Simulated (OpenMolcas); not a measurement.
Multiconfigurational calculation, with input and output: Cu²⁺

Cu²⁺, among 2 point charges of −3 e at 2.07 Å, linear (D∞h), whose field is part of the energies. Computed at this level: state-averaged SS-CASPT2, IPEA shift 0.25, imaginary shift 0.1 hartree, closed shells 3s 3p correlated, active space 9 electrons in the shell 3d, basis ANO-RCC-VDZP, DKH2 scalar Hamiltonian, spin-orbit coupling by RASSI with atomic mean-field integrals (OpenMolcas).

Results in brief:

- outcome: converged
- energy of the lowest spin-free term: −1655.86527 hartree
- energy of the lowest spin-orbit level: −1655.86696 hartree
- CASPT2 correlation energy: −0.5316 hartree
- largest spread among components of a term: 0.3 cm⁻¹
- lowest reference weight: 0.929
- hardware: 1 thread of Arm Neoverse V1, 24 GiB of memory available, shared host
- wall time: 0.57 s

Remarks:

Limits: point charges lack covalency, field too small at true ligand charges.

Input:
```
&GATEWAY
Coord
1

Cu 0.0 0.0 0.0
Basis=ANO-RCC-VDZP
Group=XYZ
NoMove
AngMom=0.0 0.0 0.0
AMFI
XField
1 Angstrom 0
0.000000 0.000000 2.070000 -3.000000
&SEWARD
&RASSCF
FileOrb=start.orb
Symmetry=1
Spin=2
nActEl=9 0 0
Inactive=3 6
Ras2=5 0
CIRoot=5 5 1
SDav=5
CIMx=300
Iter=120 100
PrWF=0.3
OrbListing=Nothing
MaxOrb=0
>>> COPY $Project.JobIph JOB001
&RASSI
NrOfJobIphs=1 5
1 2 3 4 5
IphNames
JOB001
EJob
SpinOrbit
DIPRint=1.0
SOCoupling=1000.0
Subsets=2
Property=9
'ANGMOM' 1 'ANGMOM' 2 'ANGMOM' 3 'MLTPL  1' 1 'MLTPL  1' 2 'MLTPL  1' 3
'AMFI' 1 'AMFI' 2 'AMFI' 3
SOProperty=3
'ANGMOM' 1 'ANGMOM' 2 'ANGMOM' 3
>>> COPY JOB001 $Project.JobIph
&CASPT2
Multistate=5 1 2 3 4 5
NoMult
Frozen=2 3
IPEA=0.25
Imaginary=0.1
MaxIter=60
WThr=0.0 0.3 0.05
PrWF=0.5
NoMix
```

The file start.orb holds starting orbitals from an earlier step. A driver script formed the levels outside the program, from RASSI's spin-orbit matrix and the CASPT2 energies (for multi-state variants, the effective Hamiltonian), averaged over the components of each term or state. The log and the time are those of the CASPT2 step.

Run as:
```bash
OMP_NUM_THREADS=1 MOLCAS_MEM=1689 MOLCAS_PROJECT=a pymolcas a.inp > a.log  # once for each step of the input, in one work folder
```

Output (extracts):
```
--- CASPT2 ---
Orbital specifications:
      -----------------------

      Symmetry species                           1   2
                                                ag  au
      Frozen orbitals                            2   3
      Inactive orbitals                          1   3
      Active orbitals                            5   0
      Secondary orbitals                         7  13
      Deleted orbitals                           0   0
      Number of basis functions                 15  19
Type of calculation                        SS-CASPT2
      Fock operator                              state-specific
      IPEA shift                                 0.25
      Real shift                                 0.00
      Imaginary shift                            0.10
      The input orbitals will be transformed to quasi-canonical
Reference energy:       -1655.3336993319
      E2 (Non-variational):      -0.5314230173
      Shift correction:          -0.0001500079
      E2 (Variational):          -0.5315730253
      Total energy:           -1655.8652723571
      Residual norm:              0.0000008283
      Reference weight:           0.92926
      Contributions to the CASPT2 correlation energy
      Active & Virtual Only:         -0.3064196799
      One Inactive Excited:          -0.1754776498
      Two Inactive Excited:          -0.0495256876
Reference energy:       -1655.3200116109
      E2 (Non-variational):      -0.5354022599
      Shift correction:          -0.0001380722
      E2 (Variational):          -0.5355403321
      Total energy:           -1655.8555519431
      Residual norm:              0.0000000661
      Reference weight:           0.92852
      Contributions to the CASPT2 correlation energy
      Active & Virtual Only:         -0.3093185565
      One Inactive Excited:          -0.1763994697
      Two Inactive Excited:          -0.0496842337
::    CASPT2 Root  1     Total energy:  -1655.86527236
::    CASPT2 Root  2     Total energy:  -1655.85555194
::    CASPT2 Root  3     Total energy:  -1655.85555194
::    CASPT2 Root  4     Total energy:  -1655.80849031
::    CASPT2 Root  5     Total energy:  -1655.80848901
```

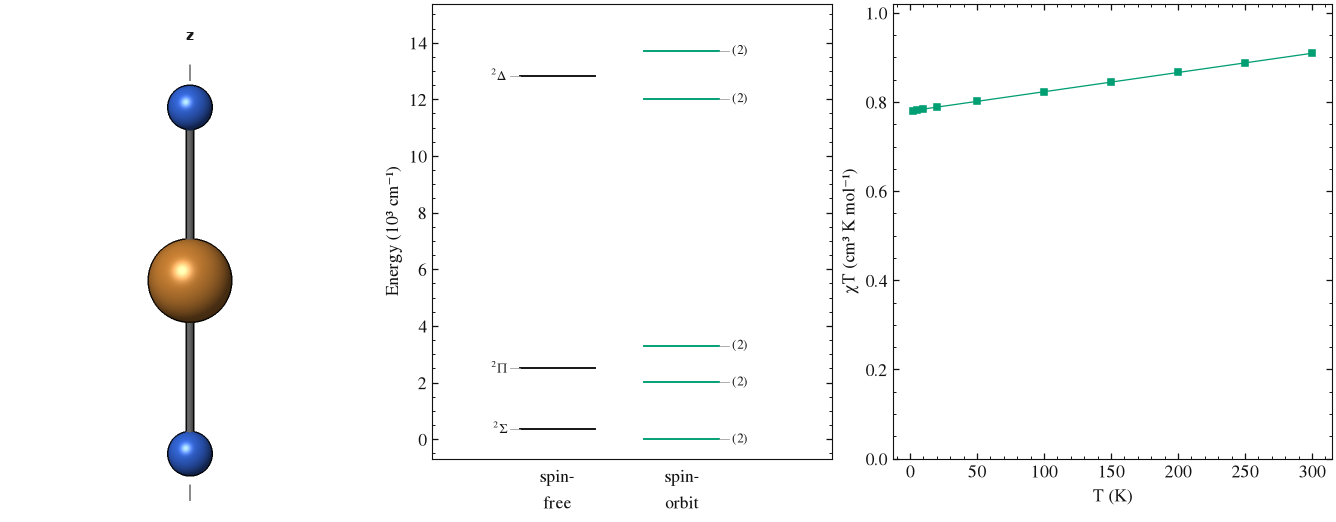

**Figure 1.** Cu²⁺ (3d⁹) among 2 point charges of −3 e at 2.07 Å, arranged as: linear (D∞h), with its levels and susceptibility. Labels give the representation in O, Td, D4 or D3 as the site allows (double group for half-integer spin) where it could be assigned and, in brackets, the degeneracy; spin-free states, where drawn, share the zero of the spin-orbit levels. Powder susceptibility by Van Vleck's formula. The ground level is a Kramers doublet, 100 % from states of spin multiplicity 2. Its principal g values are 1.78, 3.30 and 3.30, easy-plane. The next level lies at 2,010 cm⁻¹. The lowest spin-free state is ²Σ, from the free-ion D term; of the same spin there follow at 2,130 cm⁻¹ (²Π) and 12,500 cm⁻¹ (²Δ) above it. χT is 0.781 cm³ K mol⁻¹ at 2 K and 0.909 at 300 K, an effective moment of 2.70 μB.
